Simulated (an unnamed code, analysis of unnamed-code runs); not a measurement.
# ScOF (P2_1/c), nudged elastic band: V_O hop (2.6 Å) (q = +2), part 3 of 3

How high is the barrier when O changes place in ScOF (P2_1/c)? The case: V_O hop (2.6 Å), charge +2, in a cell of 48 host atoms with 1 O taken out.

unnamed code; plane-wave PAW DFT, PBEsol; nudged elastic band between two relaxed defect structures at fixed charge in a uniform background.

So far: Starting point; Relaxation of the start point, charge +2; Relaxation of the end point, charge +2.

**4. Nudged elastic band, charge +2**

3 movable images are laid between the ends on a pair-potential path, which keeps atoms from colliding in the first guess. Each image feels the true force across the path and a spring force along it. The highest image is set to climb to the top of the path.

This step: plane-wave PAW DFT, PBEsol; nudged elastic band between two relaxed defect structures at fixed charge in a uniform background.

Contents of qp2_c48k1s.neb/input.yaml:

```yaml
crystal:
  lattice:
    - [-6.0530124, 5.12448978, 5.14087464]
    - [4.25451339, -5.12448978, 5.1297129]
    - [6.0530124, 5.12448978, -5.14087464]
  atoms:
    - { symbol: Sc, position: [0.35465055, 0.48739432, 0.5772981] }
    - { symbol: Sc, position: [0.38554656, 0.99187787, 0.08527407] }
    - { symbol: Sc, position: [0.87802122, 0.49093246, 0.08318129] }
    - { symbol: Sc, position: [0.87914063, 0.98757976, 0.58138556] }
    - { symbol: Sc, position: [0.08962691, 0.26038114, 0.14032054] }
    - { symbol: Sc, position: [0.09117414, 0.76139986, 0.64093524] }
    - { symbol: Sc, position: [0.5888156, 0.23262825, 0.63910945] }
    - { symbol: Sc, position: [0.591945, 0.75809357, 0.13620518] }
    - { symbol: Sc, position: [0.11868836, 0.01025505, 0.41738848] }
    - { symbol: Sc, position: [0.12101493, 0.50900658, 0.9161712] }
    - { symbol: Sc, position: [0.61920405, 0.00645289, 0.9173151] }
    - { symbol: Sc, position: [0.61982992, 0.50720097, 0.39530271] }
    - { symbol: Sc, position: [0.40836342, 0.2400735, 0.85749935] }
    - { symbol: Sc, position: [0.40655941, 0.73430516, 0.35795361] }
    - { symbol: Sc, position: [0.90092537, 0.23681413, 0.358128] }
    - { symbol: Sc, position: [0.93834701, 0.76632107, 0.88552825] }
    - { symbol: O, position: [0.3954039, 0.29119924, 0.64357716] }
    - { symbol: O, position: [0.37931425, 0.77685406, 0.14575552] }
    - { symbol: O, position: [0.87877423, 0.27734905, 0.14407909] }
    - { symbol: O, position: [0.86199775, 0.76203536, 0.64628688] }
    - { symbol: O, position: [0.38178423, 0.47539511, 0.37027334] }
    - { symbol: O, position: [0.36611262, 0.97094506, 0.85054475] }
    - { symbol: O, position: [0.84611961, 0.48371965, 0.83691757] }
    - { symbol: O, position: [0.86677646, 0.97138355, 0.35223636] }
    - { symbol: O, position: [0.11575464, 0.22386306, 0.35652691] }
    - { symbol: O, position: [0.12716186, 0.72829681, 0.86110553] }
    - { symbol: O, position: [0.62136863, 0.2186844, 0.85596799] }
    - { symbol: O, position: [0.61907895, 0.7174265, 0.34758781] }
    - { symbol: O, position: [0.13211305, 0.02796026, 0.64880249] }
    - { symbol: O, position: [0.13035126, 0.52257274, 0.14330307] }
    - { symbol: O, position: [0.63063359, 0.02478876, 0.14657563] }
    - { symbol: F, position: [0.48543693, 0.29467984, 0.12520595] }
    - { symbol: F, position: [0.48329836, 0.79476962, 0.63346713] }
    - { symbol: F, position: [0.97911239, 0.29654328, 0.63175187] }
    - { symbol: F, position: [0.99919439, 0.80362621, 0.14194423] }
    - { symbol: F, position: [0.33016341, 0.44917159, 0.93116144] }
    - { symbol: F, position: [0.33315797, 0.94405812, 0.44097976] }
    - { symbol: F, position: [0.83248259, 0.45243038, 0.43086339] }
    - { symbol: F, position: [0.83766957, 0.94922385, 0.94209633] }
    - { symbol: F, position: [0.00923791, 0.19723652, 0.86543949] }
    - { symbol: F, position: [0.00959095, 0.70033688, 0.36693136] }
    - { symbol: F, position: [0.53061538, 0.23677543, 0.39728501] }
    - { symbol: F, position: [0.51954407, 0.6979046, 0.86515164] }
    - { symbol: F, position: [0.1778938, 0.05834825, 0.07521355] }
    - { symbol: F, position: [0.16022547, 0.54886231, 0.56618402] }
    - { symbol: F, position: [0.66378718, 0.03543095, 0.56011197] }
    - { symbol: F, position: [0.66533739, 0.54612043, 0.06057226] }
total_charge: 2
basis:
  ecutwfc: 420
  xc_grid: 2
hamiltonian:
  xc: pbesol
kpoints:
  mp_grid: { grid: [1, 1, 1], shift: [0.25, 0.25, 0.25] }
scf:
  occupations: { method: fixed }
  max_iter: 100
output:
  forces: true
neb:
  images: 3
  f_tol: 0.04
  climbing: true
  initial_path: idpp
  max_iterations: 45
  order_check: false
  final_atoms:
    - { symbol: Sc, position: [0.37925126, 0.49048417, 0.60462245] }
    - { symbol: Sc, position: [0.37986473, 0.99123148, 0.08249183] }
[... 4 atom lines left out ...]
    - { symbol: Sc, position: [0.59255522, 0.26347982, 0.64192613] }
[... 4 atom lines left out ...]
    - { symbol: Sc, position: [0.64439323, 0.51024642, 0.42251153] }
[... 1 atom line left out ...]
    - { symbol: Sc, position: [0.41031902, 0.76519931, 0.36077905] }
[... 2 atom lines left out ...]
    - { symbol: O, position: [0.38002824, 0.28030568, 0.65233678] }
[... 2 atom lines left out ...]
    - { symbol: O, position: [0.88335782, 0.77378389, 0.643305] }
    - { symbol: O, position: [0.61725694, 0.52240141, 0.62959461] }
[... 3 atom lines left out ...]
    - { symbol: O, position: [0.13704966, 0.23568543, 0.35359861] }
[... 2 atom lines left out ...]
    - { symbol: O, position: [0.60364544, 0.70650064, 0.35633255] }
[... 4 atom lines left out ...]
    - { symbol: F, position: [0.4682963, 0.761151, 0.60268461] }
[... 8 atom lines left out ...]
    - { symbol: F, position: [0.51573597, 0.20285063, 0.36644648] }
    - { symbol: F, position: [0.51340004, 0.70303607, 0.87460451] }
[... 3 atom lines left out ...]
    - { symbol: F, position: [0.66898687, 0.54867113, 0.0687904] }
```

On the command line:

```console
dft run input.yaml --threads 8 --pin off --max-ram 14131MiB --backend cpu --events-out ev --progress --plain --runs-dir out
```

Numbers of over 12 decimals in the logs are rounded to 6 here.

The log of the run:

```text
[...]
Warning: neb: disabling space-group detection — the band's intermediate images generally break the endpoint symmetry, so the full k-mesh is solved, and no spatial operation symmetrises the density, except that a semilocal band can use its path's symmetry [...]
[...]
parallel-image band execution: 3 concurrent image workers
NEB image 0
Crystal: 47 atoms, lattice volume = 542.398 Å³
Basis set: ecut = 420 eV, 10587 PW (Γ), exchange–correlation on 128×120×128 points (8 copies of the dense FFT grid, shifted against one another)
Bands: 235, of which v1, the nominal top of the filled ones, is band 188 counted from 1 (187 counted from 0)
Symmetry: 1 space group operations
k-points: 1
[...]
SCF iter   1: F=—  HF=-55117.218106 eV  |F-HF|=—  |Δ(HF+E_count)|=         —  Δρ=1.08e-2  dr2=8.92e-1  ethr=1.77e-3  ⟨swp⟩=5.0  Hψ=722  notcnv=0  defer=43
[...]
SCF iter  10: F=-55117.030830 eV  HF=-55117.030830 eV  |F-HF|=4.45e-9  |Δ(HF+E_count)|=   1.91e-7  Δρ=2.98e-6  dr2=4.77e-8  ethr=2.66e-11  ⟨swp⟩=4.0  Hψ=699  notcnv=0
SCF 1 converged in 10 iterations: F = -55117.030830 eV  dr2 = 4.77e-8
[...]
NSCF: frozen V_eff on 1 k-points
NEB image 4
SCF iter   1: F=—  HF=-55117.217818 eV  |F-HF|=—  |Δ(HF+E_count)|=         —  Δρ=1.08e-2  dr2=8.92e-1  ethr=1.77e-3  ⟨swp⟩=5.0  Hψ=721  notcnv=0  defer=43
[...]
SCF iter  10: F=-55117.030765 eV  HF=-55117.030765 eV  |F-HF|=3.52e-9  |Δ(HF+E_count)|=   1.91e-7  Δρ=3.02e-6  dr2=4.88e-8  ethr=2.66e-11  ⟨swp⟩=4.0  Hψ=699  notcnv=0
SCF 2 converged in 10 iterations: F = -55117.030765 eV  dr2 = 4.88e-8
[...]
NEB end point (image 0): max|allowed force component| = 9.556e-3 eV/Å (the criterion of neb.relax_end_points is 1.000e-2)
NEB end point (image 4): max|allowed force component| = 1.647e-2 eV/Å (the criterion of neb.relax_end_points is 1.000e-2)
NEB image 1
SCF iter   1: F=—  HF=-55116.381993 eV  |F-HF|=—  |Δ(HF+E_count)|=         —  Δρ=1.10e-2  dr2=8.89e-1  ethr=1.77e-3  ⟨swp⟩=4.0  Hψ=722  notcnv=0  defer=43
[...]
SCF iter  11: F=-55116.197043 eV  HF=-55116.197043 eV  |F-HF|=8.17e-9  |Δ(HF+E_count)|=   1.31e-9  Δρ=1.21e-6  dr2=8.98e-9  ethr=2.66e-11  ⟨swp⟩=4.0  Hψ=608  notcnv=0
SCF 3 converged in 11 iterations: F = -55116.197043 eV  dr2 = 8.98e-9
NEB image 2
SCF iter   1: F=—  HF=-55115.794062 eV  |F-HF|=—  |Δ(HF+E_count)|=         —  Δρ=1.11e-2  dr2=8.86e-1  ethr=1.77e-3  ⟨swp⟩=4.0  Hψ=723  notcnv=0  defer=44
[...]
SCF iter  11: F=-55115.610865 eV  HF=-55115.610865 eV  |F-HF|=6.94e-9  |Δ(HF+E_count)|=   2.50e-9  Δρ=1.13e-6  dr2=8.36e-9  ethr=2.66e-11  ⟨swp⟩=4.0  Hψ=609  notcnv=0
SCF 4 converged in 11 iterations: F = -55115.610865 eV  dr2 = 8.36e-9
NEB image 3
SCF iter   1: F=—  HF=-55116.391355 eV  |F-HF|=—  |Δ(HF+E_count)|=         —  Δρ=1.09e-2  dr2=8.79e-1  ethr=1.77e-3  ⟨swp⟩=4.0  Hψ=721  notcnv=0  defer=43
[...]
SCF iter  11: F=-55116.207497 eV  HF=-55116.207497 eV  |F-HF|=8.21e-9  |Δ(HF+E_count)|=   1.96e-9  Δρ=1.22e-6  dr2=9.03e-9  ethr=2.66e-11  ⟨swp⟩=4.0  Hψ=562  notcnv=0
SCF 5 converged in 11 iterations: F = -55116.207497 eV  dr2 = 9.03e-9
NEB iter   1: max|band force component| = 1.802e0 eV/Å  barrier→ = 1.4200 eV  barrier← = 1.4199 eV  Δτ_max = 0.1967 Å  (53 SCF iters)
NEB image 1
[...]
iter 1 solved again at ethr=5.64e-5 eV; its pass at ethr=3.10e-3 eV (dr2=2.12e-1 eV) is discarded
[...]
SCF iter   9: F=-55116.477698 eV  HF=-55116.477698 eV  |F-HF|=4.57e-8  |Δ(HF+E_count)|=   2.11e-7  Δρ=2.67e-6  dr2=5.20e-8  ethr=2.66e-11  ⟨swp⟩=3.0  Hψ=743  notcnv=0
SCF 6 converged in 9 iterations: F = -55116.477698 eV  dr2 = 5.20e-8
NEB image 2
[...]
SCF iter   9: F=-55116.060382 eV  HF=-55116.060382 eV  |F-HF|=6.07e-8  |Δ(HF+E_count)|=   4.60e-7  Δρ=3.13e-6  dr2=6.94e-8  ethr=2.66e-11  ⟨swp⟩=3.0  Hψ=739  notcnv=0
SCF 7 converged in 9 iterations: F = -55116.060382 eV  dr2 = 6.94e-8
NEB image 3
[...]
SCF iter   9: F=-55116.518512 eV  HF=-55116.518512 eV  |F-HF|=4.51e-8  |Δ(HF+E_count)|=   1.81e-7  Δρ=2.64e-6  dr2=4.52e-8  ethr=2.66e-11  ⟨swp⟩=3.0  Hψ=740  notcnv=0
SCF 8 converged in 9 iterations: F = -55116.518512 eV  dr2 = 4.52e-8
NEB iter   2: max|band force component| = 4.562e-1 eV/Å  barrier→ = 0.9704 eV  barrier← = 0.9704 eV  CI = image 2  Δτ_max = 0.0585 Å  (27 SCF iters)
NEB image 1
[...]
SCF iter   9: F=-55116.550873 eV  HF=-55116.550873 eV  |F-HF|=6.10e-9  |Δ(HF+E_count)|=   1.54e-9  Δρ=1.22e-6  dr2=8.16e-9  ethr=2.66e-11  ⟨swp⟩=4.0  Hψ=628  notcnv=0
SCF 9 converged in 9 iterations: F = -55116.550873 eV  dr2 = 8.16e-9
NEB image 2
[...]
SCF iter   9: F=-55116.118959 eV  HF=-55116.118959 eV  |F-HF|=8.03e-9  |Δ(HF+E_count)|=   2.72e-9  Δρ=1.58e-6  dr2=1.26e-8  ethr=2.66e-11  ⟨swp⟩=5.0  Hψ=641  notcnv=0
SCF 10 converged in 9 iterations: F = -55116.118959 eV  dr2 = 1.26e-8
NEB image 3
[...]
SCF iter   9: F=-55116.550016 eV  HF=-55116.550016 eV  |F-HF|=6.23e-9  |Δ(HF+E_count)|=   3.51e-9  Δρ=1.21e-6  dr2=7.98e-9  ethr=2.66e-11  ⟨swp⟩=4.0  Hψ=629  notcnv=0
SCF 11 converged in 9 iterations: F = -55116.550016 eV  dr2 = 7.98e-9
NEB iter   3: max|band force component| = 1.637e-1 eV/Å  barrier→ = 0.9119 eV  barrier← = 0.9118 eV  CI = image 2  Δτ_max = 0.0360 Å  (27 SCF iters)
[...]
NEB iter   4: max|band force component| = 7.857e-2 eV/Å  barrier→ = 0.8981 eV  barrier← = 0.8980 eV  CI = image 2  Δτ_max = 0.0253 Å  (24 SCF iters)
[...]
NEB iter   5: max|band force component| = 6.479e-2 eV/Å  barrier→ = 0.8925 eV  barrier← = 0.8925 eV  CI = image 2  Δτ_max = 0.0321 Å  (21 SCF iters)
[...]
NEB iter   6: max|band force component| = 7.052e-2 eV/Å  barrier→ = 0.8883 eV  barrier← = 0.8882 eV  CI = image 2  Δτ_max = 0.0161 Å  (23 SCF iters)
[...]
NEB iter   7: max|band force component| = 5.205e-2 eV/Å  barrier→ = 0.8864 eV  barrier← = 0.8863 eV  CI = image 2  Δτ_max = 0.0161 Å  (21 SCF iters)
NEB image 1
[...]
SCF iter   7: F=-55116.626286 eV  HF=-55116.626286 eV  |F-HF|=9.87e-9  |Δ(HF+E_count)|=   2.05e-8  Δρ=2.39e-6  dr2=2.86e-8  ethr=2.66e-11  ⟨swp⟩=5.0  Hψ=659  notcnv=0
SCF 24 converged in 7 iterations: F = -55116.626286 eV  dr2 = 2.86e-8
NEB image 2
[...]
SCF iter   7: F=-55116.145507 eV  HF=-55116.145507 eV  |F-HF|=3.57e-10  |Δ(HF+E_count)|=   1.15e-8  Δρ=1.92e-6  dr2=1.88e-8  ethr=2.66e-11  ⟨swp⟩=5.0  Hψ=576  notcnv=0
SCF 25 converged in 7 iterations: F = -55116.145507 eV  dr2 = 1.88e-8
NEB image 3
[...]
SCF iter   7: F=-55116.627118 eV  HF=-55116.627118 eV  |F-HF|=1.81e-8  |Δ(HF+E_count)|=   9.64e-9  Δρ=3.07e-6  dr2=4.09e-8  ethr=2.66e-11  ⟨swp⟩=3.0  Hψ=733  notcnv=0
SCF 26 converged in 7 iterations: F = -55116.627118 eV  dr2 = 4.09e-8
NEB image 1
[...]
NEB image 3
[...]
NEB image 2
[...]
the band table was solved once a step of the walk had ended and its energy, with any forces and stress, was formed, with the checks that follow a solve (1027 applications of the Hamiltonian). They found nothing against the state; [...]
NEB iter   8: max|band force component| = 3.822e-2 eV/Å  barrier→ = 0.8853 eV  barrier← = 0.8853 eV  CI = image 2  Δτ_max = 0.0000 Å  (21 SCF iters)
SCF converged after 7 iterations
Free energy (F): -55116.145507 eV
[...]
Internal energy: -55116.145507 eV  (E = F + TS)
E sigma→0 (E₀):  -55116.145507 eV
Fermi energy:    7.228258 eV
[...]
--- Forces (eV/Å), atoms counted from 1 ---
  atom   1  Sc     0.00598113    -0.01137366     0.00945416
  atom   2  Sc    -0.01104323    -0.01136990    -0.00670287
  [... 9 atoms left out ...]
  atom  12  Sc    -0.01224560     0.01164819     0.00041186
  [... 1 atom left out ...]
  atom  14  Sc     0.00068664    -0.00275626     0.01287496
  [... 2 atoms left out ...]
  atom  17  O      0.00058989     0.00000531    -0.00212244
  [... 2 atoms left out ...]
  atom  20  O      0.00198633     0.00099069    -0.00631619
  atom  21  O      0.01317788    -0.00011610    -0.01327147
  [... 3 atoms left out ...]
  atom  25  O     -0.00038329     0.00714671     0.00202056
  [... 2 atoms left out ...]
  atom  28  O      0.00952814    -0.00779964     0.00345264
  [... 4 atoms left out ...]
  atom  33  F     -0.01761122    -0.00151934    -0.00818518
  [... 8 atoms left out ...]
  atom  42  F      0.00305950     0.00059950     0.00687616
  [... 5 atoms left out ...]
  max |Σ_I F_I| component: 1.27e-5 eV/Å
--- Band table (eV) ---
[...]
this run last wrote the band of iteration 8 to <dir>
--- NEB band (5 images, 8 band iterations, 217 SCF iterations) ---
  forward barrier  = 0.885323 eV
  backward barrier = 0.885258 eV
  climbing image's point = of an order that was not read
  energies are F+E_penalty+E_count in eV, relative to image 0
  image     s (Å)  Δ vs image 0  max|band force component| (eV/Å)
      0    0.0000      0.000000                                 —
      1    0.7424      0.404543                          3.822e-2
  *   2    1.4845      0.885323                          1.671e-2
      3    2.2233      0.403712                          3.311e-2
      4    2.9621      0.000065                                 —
  climbing-image geometry (image 2):
  cell:  # Å, volume = 542.3979 Å³
    - [-6.0530124, 5.12448978, 5.14087464]
    - [4.25451339, -5.12448978, 5.1297129]
    - [6.0530124, 5.12448978, -5.14087464]
  atoms:
    - { symbol: Sc, position: [0.359969, 0.487592, 0.596443] }
    - { symbol: Sc, position: [0.388106, 0.994820, 0.090346] }
    - { symbol: Sc, position: [0.875582, 0.489021, 0.080306] }
    - { symbol: Sc, position: [0.881087, 0.988513, 0.583587] }
    - { symbol: Sc, position: [0.064699, 0.237980, 0.122746] }
    - { symbol: Sc, position: [0.097614, 0.763417, 0.642354] }
    - { symbol: Sc, position: [0.585319, 0.244377, 0.633825] }
    - { symbol: Sc, position: [0.592184, 0.758565, 0.140260] }
    - { symbol: Sc, position: [0.118012, 0.009188, 0.416218] }
    - { symbol: Sc, position: [0.123490, 0.508691, 0.919521] }
    - { symbol: Sc, position: [0.610826, 0.002797, 0.909446] }
    - { symbol: Sc, position: [0.639164, 0.510042, 0.403406] }
    - { symbol: Sc, position: [0.406838, 0.239088, 0.859543] }
    - { symbol: Sc, position: [0.413803, 0.753169, 0.366099] }
    - { symbol: Sc, position: [0.901372, 0.234233, 0.357408] }
    - { symbol: Sc, position: [0.934119, 0.759587, 0.876873] }
    - { symbol: O, position: [0.386075, 0.280897, 0.647510] }
    - { symbol: O, position: [0.379569, 0.777566, 0.148566] }
    - { symbol: O, position: [0.870031, 0.270718, 0.136357] }
    - { symbol: O, position: [0.881160, 0.771707, 0.648768] }
    - { symbol: O, position: [0.500083, 0.499396, 0.500433] }
    - { symbol: O, position: [0.368481, 0.975749, 0.855748] }
    - { symbol: O, position: [0.852954, 0.481889, 0.841664] }
    - { symbol: O, position: [0.866685, 0.970913, 0.352993] }
    - { symbol: O, position: [0.118006, 0.226117, 0.350977] }
    - { symbol: O, position: [0.128992, 0.727047, 0.863529] }
    - { symbol: O, position: [0.619480, 0.220128, 0.851392] }
    - { symbol: O, position: [0.613023, 0.716598, 0.352170] }
    - { symbol: O, position: [0.132444, 0.026920, 0.646860] }
    - { symbol: O, position: [0.146235, 0.515836, 0.158257] }
    - { symbol: O, position: [0.630490, 0.021871, 0.144063] }
    - { symbol: F, position: [0.468164, 0.293658, 0.124628] }
    - { symbol: F, position: [0.449665, 0.788550, 0.616768] }
    - { symbol: F, position: [0.979743, 0.295554, 0.632894] }
    - { symbol: F, position: [0.987318, 0.799169, 0.134626] }
    - { symbol: F, position: [0.331323, 0.453649, 0.928511] }
    - { symbol: F, position: [0.332218, 0.954943, 0.426283] }
    - { symbol: F, position: [0.841650, 0.453859, 0.428761] }
    - { symbol: F, position: [0.827167, 0.943557, 0.922978] }
    - { symbol: F, position: [0.011721, 0.198578, 0.865116] }
    - { symbol: F, position: [0.019426, 0.702319, 0.366938] }
    - { symbol: F, position: [0.549283, 0.209443, 0.383287] }
    - { symbol: F, position: [0.530872, 0.703837, 0.875254] }
    - { symbol: F, position: [0.171733, 0.054147, 0.076750] }
    - { symbol: F, position: [0.157585, 0.543940, 0.571146] }
    - { symbol: F, position: [0.667007, 0.042676, 0.573614] }
    - { symbol: F, position: [0.667749, 0.543973, 0.071362] }
```

It took 3.2 min on 8 threads of Arm Neoverse N1, shared host; peak memory 2.5 GiB; 19 min of CPU time.

The path, image by image:

```
image  path (Å)  energy (eV)     O21: x, y, z (Å)
    0     0.000       0.0000  1.953, 1.418, 2.498
    1     0.742       0.4045  2.064, 1.897, 2.576
    2     1.485       0.8853  2.127, 2.568, 2.560
    3     2.223       0.4037  2.190, 3.235, 2.544
    4     2.962       0.0001  2.297, 3.712, 2.616
```

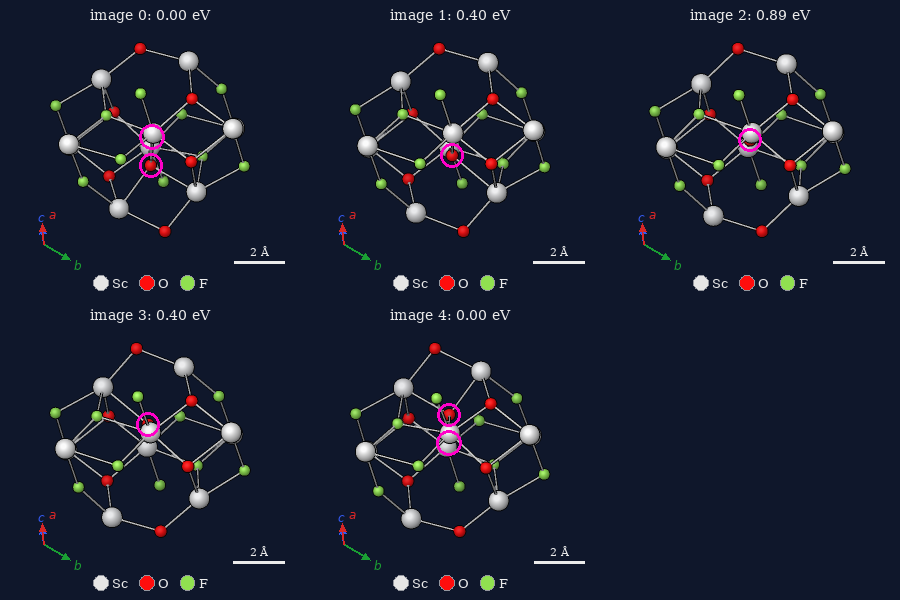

Images along the path; O21 is ringed. A ring with no atom in it marks the middle of the ideal hop.

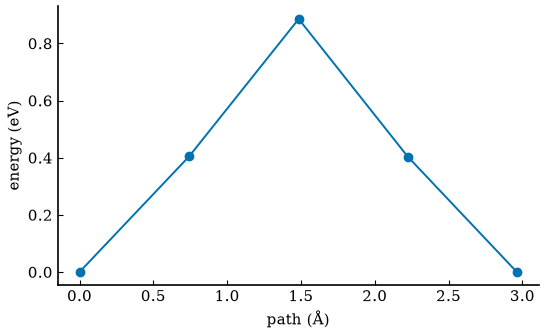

Energy along the path.

Read from the output:

- free energy: -55116.1455 eV
- barrier forward: 0.8853 eV
- barrier backward: 0.8853 eV
- end less start: 6.49e-5 eV
- hop length: 2.323 Å

Track of the atom that was set to move:

```
image  x (Å)  y (Å)  z (Å)  nearest neighbour  distance (Å)
    0  1.953  1.418  2.498                 Sc          2.05
    1  2.064  1.897  2.576                 Sc          1.94
    2  2.127  2.568   2.56                 Sc         1.884
    3   2.19  3.235  2.544                 Sc         1.942
    4  2.297  3.712  2.616                 Sc          2.05
```

The band met its tolerance of 0.04 eV/Å after 8 iterations, with image 2 on top (the start counts as 0). O21, which moves farthest between the ends, has 4 Sc at 2.05 to 2.19 Å nearest at the start and 2 Sc at 1.88 Å at the top.

**5. What came out**

| Quantity | Value |
| --- | --- |
| barrier forward | 0.89 eV |
| barrier backward | 0.89 eV |
| end less start | 0.00 eV |
| hop length | 2.32 Å |
| band iterations, as the log counts them | 8 |

What this shows: The top of the band lies 0.89 eV above the start and 0.89 eV above the end, which are alike in energy and neighbours. With an assumed prefactor of 1e13 per second it gives one hop a second along this one path at about 340 K; whether such hops link up through the crystal wasn't checked. At the top O21 stands 1.88 Å from its nearest Sc, 0.17 Å closer than at the start. The order of the top as a saddle was not checked for all atoms, so a bent path could be lower. No image-charge correction is applied; it largely cancels along a path if the charge stays localised alike. Limits: one k-point off the zone centre stands for the whole zone; periodic copies of the defect are only 8.4 Å apart.

[Logs are printed without paths, hosts, clocks, repeated set-up lines and the standing remarks that a program may print on its own settings, such as how far it seeks lower states.]

[Hosts, paths, dates, database ids (printed as entryN), source tags and the programs' standing remarks are cut or masked in the printed files.]
